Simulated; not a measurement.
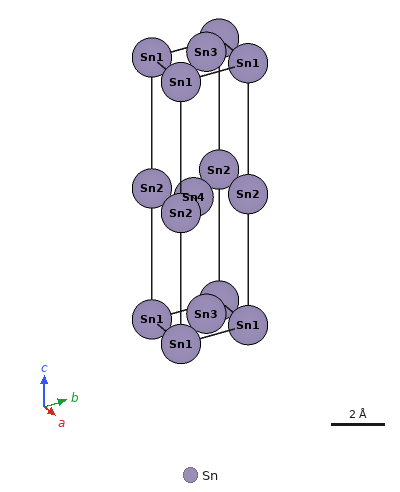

Fig. 1: The input geometry of run 1 (spheres-only view of the cell of the calculation, seen slightly off an axis; atoms are numbered from 1 in the order of the input).

# Sn: one change and its effect

System: Sn (P6₃mc, 4 atoms in the cell).
Method of run 1: DFT PBE, scalar-relativistic, plane waves, PAW, no spin polarisation.

The structure was made by swapping elements on the sites of another compound; it need not be a known phase. Text and figures count atoms from 1; the logs count them from 0 in places.

Input, run 1:
```yaml
crystal:
  lattice:
    - [3.7615206284, 0.0, 0.0]
    - [-1.8807603142, 3.257572421, 0.0]
    - [0.0, 0.0, 10.3403795011]
  atoms:
    - { symbol: Sn, position: [0.0, 0.0, 0.0] }
    - { symbol: Sn, position: [0.0, 0.0, 0.5] }
    - { symbol: Sn, position: [0.3333333333, 0.6666666667, 0.005] }
    - { symbol: Sn, position: [0.6666666667, 0.3333333333, 0.505] }
basis:
  ecutwfc: 420
kpoints:
  mp_grid: { grid: [15, 15, 4] }
hamiltonian:
  xc: pbe
scf:
  occupations: { method: gaussian, width: 0.1 }
output:
  forces: true
  stress: true
  eigenvalues: true
```

Hardware: 1 thread of an Arm (aarch64) CPU, shared host.

Output, shortened to warnings, some set-up lines, iterations and results (run 1):
```
Basis set: ecut = 420 eV, 2507 PW (Γ), exchange–correlation on 54×54×144 points (8 copies of the dense FFT grid, shifted against one another)
Symmetry: 12 space group operations
k-points: 81 of 900 (time reversal used)
Initial density: superposition of atomic densities (neutral atoms: chi_scale 0, normalization atom), corrected by the library's trained network
[...]
SCF iter   1: F=—  HF=-24079.487252 eV  |F-HF|=—  |Δ(HF+E_count)|=         —  Δρ=2.49e-3  dr2=5.48e-3  ethr=1.77e-3  ⟨swp⟩=8.3  Hψ=14782  notcnv=0
SCF iter   2: F=—  HF=-24079.489033 eV  |F-HF|=—  |Δ(HF+E_count)|=   1.78e-3  Δρ=1.48e-3  dr2=2.20e-3  ethr=9.79e-6  ⟨swp⟩=2.1  Hψ=4252  notcnv=0
SCF iter   3: F=—  HF=-24079.490320 eV  |F-HF|=—  |Δ(HF+E_count)|=   1.29e-3  Δρ=1.70e-4  dr2=3.87e-5  ethr=3.92e-6  ⟨swp⟩=2.0  Hψ=3318  notcnv=0
SCF iter   4: F=—  HF=-24079.490412 eV  |F-HF|=—  |Δ(HF+E_count)|=   9.26e-5  Δρ=7.40e-5  dr2=7.35e-6  ethr=6.92e-8  ⟨swp⟩=2.0  Hψ=4914  notcnv=0
SCF iter   5: F=—  HF=-24079.490413 eV  |F-HF|=—  |Δ(HF+E_count)|=   9.97e-7  Δρ=1.20e-5  dr2=2.19e-7  ethr=1.31e-8  ⟨swp⟩=2.0  Hψ=4923  notcnv=0
SCF iter   6: F=-24079.490413 eV  HF=-24079.490413 eV  |F-HF|=9.95e-9  |Δ(HF+E_count)|=   6.35e-8  Δρ=1.90e-6  dr2=5.18e-9  ethr=1.79e-10  ⟨swp⟩=10.2  Hψ=13482  notcnv=0
SCF 1 converged in 6 iterations: F = -24079.490413 eV  dr2 = 5.18e-9
SCF converged after 6 iterations
Free energy (F): -24079.490413 eV
Harris-Foulkes:  -24079.490413 eV  (|F-HF|=9.95e-9)
Internal energy: -24079.489248 eV  (E = F + TS)
E sigma→0 (E₀):  -24079.489831 eV
Entropy (-TS):   -0.001165 eV (-0.291 meV/atom)
Fermi energy:    8.937463 eV
--- Per-component energies (eV) ---
  E_band       = -514.962140
  E_kinetic    = 796.111623
  E_local      = -6654.970185  (includes V_loc(G=0)·N_el)
  E_nonlocal   = -122.601843
  E_hartree    = 3651.832727
  E_xc         = -1547.248228
  E_vxc        = -407.028079  (∫ρ·V_xc dr)
  E_paw        = -16551.730319  (= ΣΔE_a)
  E_vpaw       = -1430.141326  (= ΣTr[D̂ρ^β])
  E_aug_tail   = -0.000002  (compensation charges beyond the density's cutoff)
  E_ewald      = -3650.883023
  E_smearing   = -0.001165  (= −TS)
  E_closure    = -0.000000  (closes the sum)
  Σ components = -24079.490413   (vs F -24079.490413, Δ=0.00e0)
--- Forces (eV/Å), atoms counted from 1 ---
  atom   1  Sn     0.00000000     0.00000000    -0.74466814
  atom   2  Sn    -0.00000000    -0.00000000    -0.74466814
  atom   3  Sn     0.00000000    -0.00000000     0.74469397
  atom   4  Sn    -0.00000000     0.00000000     0.74469397
  max |Σ_I F_I| component: 5.16e-5 eV/Å
--- Stress (GPa, compression-positive) ---
      106.602906      -0.000000       0.000000
        0.000000     106.602906      -0.000000
        0.000000       0.000000      -0.124879
  P = ⅓ Tr σ = 71.0270 GPa (710.270 kbar)
```

The input of run 2 differs as follows (lines with − go, lines with + come):
```diff
-  mp_grid: { grid: [15, 15, 4] }
+  mp_grid: { grid: [6, 6, 2] }
```

Predict how the results change.

The free energy of run 2 is 8.5 meV per atom higher, which measures how much it depends on this numerical setting. The pressure goes from 71.03 to 70.20 GPa. The number of SCF iterations is the same. The irreducible k-points go from 81 to 14.

Output, shortened to warnings, some set-up lines, iterations and results (run 2):
```
Basis set: ecut = 420 eV, 2507 PW (Γ), exchange–correlation on 54×54×144 points (8 copies of the dense FFT grid, shifted against one another)
Symmetry: 12 space group operations
k-points: 14 of 72
Initial density: superposition of atomic densities (neutral atoms: chi_scale 0, normalization atom), corrected by the library's trained network
[...]
SCF iter   1: F=—  HF=-24079.454375 eV  |F-HF|=—  |Δ(HF+E_count)|=         —  Δρ=2.35e-3  dr2=9.48e-3  ethr=1.77e-3  ⟨swp⟩=7.5  Hψ=2463  notcnv=0
SCF iter   2: F=—  HF=-24079.457083 eV  |F-HF|=—  |Δ(HF+E_count)|=   2.71e-3  Δρ=1.08e-3  dr2=1.54e-3  ethr=1.69e-5  ⟨swp⟩=2.0  Hψ=1007  notcnv=0  defer=10
SCF iter   3: F=—  HF=-24079.456553 eV  |F-HF|=—  |Δ(HF+E_count)|=   5.31e-4  Δρ=3.60e-4  dr2=1.46e-4  ethr=2.75e-6  ⟨swp⟩=2.0  Hψ=855  notcnv=0  defer=10
SCF iter   4: F=—  HF=-24079.456483 eV  |F-HF|=—  |Δ(HF+E_count)|=   7.00e-5  Δρ=4.04e-5  dr2=2.64e-6  ethr=2.61e-7  ⟨swp⟩=2.0  Hψ=849  notcnv=0  defer=10
SCF iter   5: F=—  HF=-24079.456540 eV  |F-HF|=—  |Δ(HF+E_count)|=   5.66e-5  Δρ=8.77e-6  dr2=1.08e-7  ethr=4.71e-9  ⟨swp⟩=2.1  Hψ=815  notcnv=0  defer=10
SCF iter   6: F=-24079.456540 eV  HF=-24079.456540 eV  |F-HF|=2.12e-8  |Δ(HF+E_count)|=   6.22e-8  Δρ=3.41e-6  dr2=2.69e-8  ethr=1.79e-10  ⟨swp⟩=10.1  Hψ=2359  notcnv=0
SCF 1 converged in 6 iterations: F = -24079.456540 eV  dr2 = 2.69e-8
SCF converged after 6 iterations
Free energy (F): -24079.456540 eV
Harris-Foulkes:  -24079.456540 eV  (|F-HF|=2.12e-8)
Internal energy: -24079.451396 eV  (E = F + TS)
E sigma→0 (E₀):  -24079.453968 eV
Entropy (-TS):   -0.005143 eV (-1.286 meV/atom)
Fermi energy:    8.884984 eV
--- Per-component energies (eV) ---
  E_band       = -519.018007
  E_kinetic    = 795.528061
  E_local      = -6650.442008  (includes V_loc(G=0)·N_el)
  E_nonlocal   = -122.623543
  E_hartree    = 3647.824553
  E_xc         = -1546.941517
  E_vxc        = -406.655262  (∫ρ·V_xc dr)
  E_paw        = -16551.913919  (= ΣΔE_a)
  E_vpaw       = -1430.475105  (= ΣTr[D̂ρ^β])
  E_aug_tail   = -0.000002  (compensation charges beyond the density's cutoff)
  E_ewald      = -3650.883023
  E_smearing   = -0.005143  (= −TS)
  E_closure    = 0.000000  (closes the sum)
  Σ components = -24079.456540   (vs F -24079.456540, Δ=0.00e0)
--- Forces (eV/Å), atoms counted from 1 ---
  atom   1  Sn     0.00000000     0.00000000    -0.75948227
  atom   2  Sn     0.00000000    -0.00000000    -0.75948227
  atom   3  Sn     0.00000000    -0.00000000     0.75938442
  atom   4  Sn     0.00000000     0.00000000     0.75938442
  max |Σ_I F_I| component: 1.96e-4 eV/Å
--- Stress (GPa, compression-positive) ---
      105.424840       0.000000       0.000000
        0.000000     105.424840      -0.000000
        0.000000       0.000000      -0.243525
  P = ⅓ Tr σ = 70.2021 GPa (702.021 kbar)
```

The two runs side by side:

```tsv
quantity	run 1	run 2
outcome	converged	converged
free energy per atom (eV)	−6019.8726	−6019.8641
energy per atom, smearing taken to zero (eV)	−6019.8725	−6019.8635
gap on the mesh (eV)	0.00	0.00
pressure (GPa)	71.03	70.20
largest force (eV/Å)	0.745	0.759
SCF iterations	6	6
irreducible k-points	81	14
plane waves at Γ	2507	2507
wall time (shared host)	23 s	4 s
```
